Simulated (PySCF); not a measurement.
**BLYP/6-31G(d) (spherical functions) run of C4H6 (1,3-butadiene)**

Aim: the vertical ionisation energy of C4H6 (1,3-butadiene) at BLYP/6-31G* (spherical functions), from 2 runs. Input form: a Python script.

The results are computed with PySCF 2.14.0.

1 further run of the same task is left out (set aside as unsound or not needed).

## 1. The molecule

The species is C4H6 (10 atoms), meant as a singlet with charge 0. SMILES: `C=CC=C`. The coordinates come from a PBE0-D4/def2-TZVP relaxation. This is one conformer, not always the lowest.

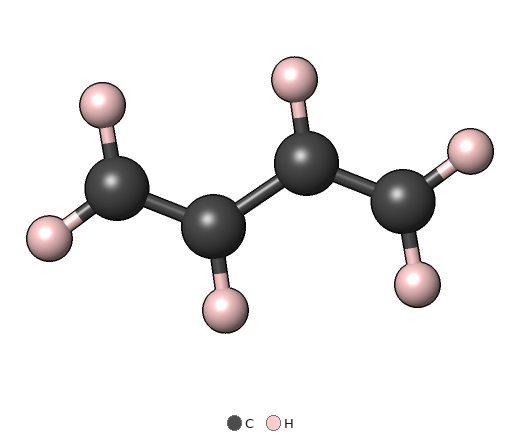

The structure, seen from a chosen angle (carbon dark grey, hydrogen pink).

## 2. The energy at BLYP/6-31G(d) (spherical functions)

The input, run.py:

```python
from pyscf import gto, dft

mol = gto.M(
    atom=[
    ('C', (-1.238700, 0.817200, -1.071400)),
    ('C', (-0.552400, 0.453400, 0.010700)),
    ('C', (0.569100, -0.463500, -0.010200)),
    ('C', (1.255300, -0.827500, 1.072000)),
    ('H', (-0.984700, 0.433100, -2.054200)),
    ('H', (-2.072000, 1.506400, -1.011400)),
    ('H', (-0.830800, 0.855200, 0.982800)),
    ('H', (0.847600, -0.865200, -0.982300)),
    ('H', (1.001000, -0.443600, 2.054900)),
    ('H', (2.088600, -1.516600, 1.012000)),
],
    basis='6-31g*',
    max_memory=1860,
    verbose=4,
    charge=0,
)

calc0 = dft.RKS(mol, xc='blyp')
calc0.conv_tol = 1e-10
calc0.grids.level = 5
calc0.kernel()
if not calc0.converged:
    calc0 = calc0.newton().run(calc0.mo_coeff, calc0.mo_occ)

energy = calc0.e_tot
print('E = %.10f Eh' % energy)
```

Command:

```console
$ OMP_NUM_THREADS=1 python run.py
```

Standard output:

```text
PySCF version 2.14.0

[INPUT] num. atoms = 10
[INPUT] num. electrons = 30
[INPUT] charge = 0
[INPUT] spin (= nelec alpha-beta = 2S) = 0
[INPUT] symmetry False subgroup None
[INPUT] Mole.unit = angstrom
[INPUT] Symbol           X                Y                Z      unit          X                Y                Z       unit  Magmom
[INPUT]  1 C     -1.238700000000   0.817200000000  -1.071400000000 AA   -2.340803750499   1.544284188995  -2.024652569859 Bohr   0.0
[INPUT]  2 C     -0.552400000000   0.453400000000   0.010700000000 AA   -1.043884711210   0.856801824878   0.020220069533 Bohr   0.0
[INPUT]  3 C      0.569100000000  -0.463500000000  -0.010200000000 AA    1.075443137490  -0.875888058736  -0.019275206471 Bohr   0.0
[INPUT]  4 C      1.255300000000  -0.827500000000   1.072000000000 AA    2.372173204167  -1.563748368078   2.025786405534 Bohr   0.0
[INPUT]  5 H     -0.984700000000   0.433100000000  -2.054200000000 AA   -1.860813314859   0.818440384549  -3.881875405082 Bohr   0.0
[INPUT]  6 H     -2.072000000000   1.506400000000  -1.011400000000 AA   -3.915512530099   2.846683434045  -1.911269002385 Bohr   0.0
[INPUT]  7 H     -0.830800000000   0.855200000000   0.982800000000 AA   -1.569984464289   1.616093781728   1.857222835223 Bohr   0.0
[INPUT]  8 H      0.847600000000  -0.865200000000  -0.982300000000 AA    1.601731863181  -1.634991042974  -1.856277972160 Bohr   0.0
[INPUT]  9 H      1.001000000000  -0.443600000000   2.054900000000 AA    1.891615850690  -0.838282508857   3.883198213369 Bohr   0.0
[INPUT] 10 H      2.088600000000  -1.516600000000   1.012000000000 AA    3.946881983767  -2.865958640515   1.912402838060 Bohr   0.0

nuclear repulsion = 104.141005077776
number of shells = 36
number of NR pGTOs = 132
number of NR cGTOs = 68
basis = 6-31g*
ecp = {}

******** <class 'pyscf.dft.rks.RKS'> ********
method = RKS
initial guess = minao
damping factor = 0
level_shift factor = 0
DIIS = <class 'pyscf.scf.diis.CDIIS'>
diis_start_cycle = 1
diis_space = 8
diis_damp = 0
SCF conv_tol = 1e-10
SCF conv_tol_grad = None
SCF max_cycles = 50
direct_scf = True
direct_scf_tol = 1e-13
XC library pyscf.dft.libxc version 7.0.0
    S. Lehtola, C. Steigemann, M. J.T. Oliveira, and M. A.L. Marques.,  SoftwareX 7, 1–5 (2018)
XC functionals = blyp
    A. D. Becke.,  Phys. Rev. A 38, 3098 (1988)
    C. Lee, W. Yang, and R. G. Parr.,  Phys. Rev. B 37, 785 (1988)
    B. Miehlich, A. Savin, H. Stoll, and H. Preuss.,  Chem. Phys. Lett. 157, 200 (1989)
radial grids:
    Treutler-Ahlrichs [JCP 102, 346 (1995); DOI:10.1063/1.469408] (M4) radial grids

becke partition: Becke, JCP 88, 2547 (1988); DOI:10.1063/1.454033
pruning grids: <function nwchem_prune>
grids dens level: 5
symmetrized grids: False
atomic radii adjust function: <function treutler_atomic_radii_adjust>
small_rho_cutoff = 0
Set gradient conv threshold to 1e-05
Initial guess from minao.
tot grids = 313152
init E= -156.079099577569
  HOMO = -0.282769019121151  LUMO = -0.126505859135408  gap/eV = 4.25214
cycle= 1 E= -155.826878824693  delta_E= 0.252  |g|= 0.49  |ddm|= 2.91
  HOMO = -0.105728891018327  LUMO = 0.0383369051917657  gap/eV = 3.92023
cycle= 2 E= -155.782670540275  delta_E= 0.0442  |g|= 0.629  |ddm|= 1.38
  HOMO = -0.193147920213123  LUMO = -0.0429846042371187  gap/eV = 4.08615
cycle= 3 E= -155.897302806948  delta_E= -0.115  |g|= 0.0637  |ddm|= 0.86
  HOMO = -0.193135333733506  LUMO = -0.0424494251927237  gap/eV = 4.10037
cycle= 4 E= -155.898043005351  delta_E= -0.00074  |g|= 0.0388  |ddm|= 0.0937
  HOMO = -0.192528257187981  LUMO = -0.0419070581219483  gap/eV = 4.09861
cycle= 5 E= -155.898444373125  delta_E= -0.000401  |g|= 0.00264  |ddm|= 0.0309
  HOMO = -0.192589125492586  LUMO = -0.0420344397505499  gap/eV = 4.09680
cycle= 6 E= -155.898446136698  delta_E= -1.76e-06  |g|= 0.000381  |ddm|= 0.00435
  HOMO = -0.192613245791702  LUMO = -0.0420521097621895  gap/eV = 4.09698
cycle= 7 E= -155.898446173081  delta_E= -3.64e-08  |g|= 0.000179  |ddm|= 0.000678
  HOMO = -0.192615891452652  LUMO = -0.0420546003276776  gap/eV = 4.09698
cycle= 8 E= -155.89844618101  delta_E= -7.93e-09  |g|= 8.32e-05  |ddm|= 0.000248
  HOMO = -0.192619126703193  LUMO = -0.0420577310837755  gap/eV = 4.09698
cycle= 9 E= -155.898446183206  delta_E= -2.2e-09  |g|= 3.4e-06  |ddm|= 8.81e-05
  HOMO = -0.192619641633519  LUMO = -0.0420581820268331  gap/eV = 4.09699
cycle= 10 E= -155.898446183209  delta_E= -3.52e-12  |g|= 1.73e-06  |ddm|= 7.53e-06
  HOMO = -0.192619585305213  LUMO = -0.0420581388556802  gap/eV = 4.09699
Extra cycle  E= -155.898446183209  delta_E= 1.14e-13  |g|= 2.79e-06  |ddm|= 4.48e-06
converged SCF energy = -155.898446183209
E = -155.8984461832 Eh
```

Run time: 9 s. Hardware: 1 thread of Intel Xeon 6975P-C (Granite Rapids), shared host; peak memory 0.35 GiB.

## 3. The doublet cation, same level

The input, run.py:

```python
from pyscf import gto, dft

molecule = gto.M(
    atom='''
C     -1.238700     0.817200    -1.071400
C     -0.552400     0.453400     0.010700
C      0.569100    -0.463500    -0.010200
C      1.255300    -0.827500     1.072000
H     -0.984700     0.433100    -2.054200
H     -2.072000     1.506400    -1.011400
H     -0.830800     0.855200     0.982800
H      0.847600    -0.865200    -0.982300
H      1.001000    -0.443600     2.054900
H      2.088600    -1.516600     1.012000
''',
    spin=1,
    verbose=3,
    charge=1,
    max_memory=1860,
    basis='6-31g*',
)

myscf = dft.UKS(molecule, xc='blyp')
myscf.conv_tol = 1e-10
myscf.grids.level = 5
myscf.kernel()
if not myscf.converged:
    myscf = myscf.newton().run(myscf.mo_coeff, myscf.mo_occ)

etot = myscf.e_tot
print('E = %.10f Eh' % etot)
```

Command:

```console
$ OMP_NUM_THREADS=1 python run.py
```

Standard output:

```text
converged SCF energy = -155.587373886228  <S^2> = 0.75582864  2S+1 = 2.0058202
E = -155.5873738862 Eh
```

Run time: 17 s. Hardware: 1 thread of Intel Xeon 6975P-C (Granite Rapids), shared host; peak memory 0.37 GiB.

## 4. Outcome

Level: BLYP/6-31G* (spherical functions).

```
                                          quantity          value
                        singlet C4H6: total energy  -155.89845 Eh
                       singlet C4H6: dipole moment         0.00 D
                         singlet C4H6: HOMO energy       -5.24 eV
                         singlet C4H6: LUMO energy       -1.14 eV
                       singlet C4H6: HOMO–LUMO gap        4.10 eV
                      doublet cation: total energy  -155.58737 Eh
doublet cation: HOMO energy (highest over α and β)      -12.69 eV
 doublet cation: LUMO energy (lowest over α and β)      -11.69 eV
                              doublet cation: ⟨S²⟩          0.756
vertical ionisation energy (to the doublet cation)       8.465 eV
```

What this shows: The vertical ionisation energy comes to 8.46 eV (817 kJ/mol). −ε(HOMO) before ionisation, 5.24 eV, is 3.22 eV below this ionisation energy. Mulliken charges (singlet C4H6) run from -0.32 on C1 to +0.12 on H6; they depend strongly on the basis. Mulliken charges (doublet cation) run from -0.19 on C1 to +0.25 on H6.
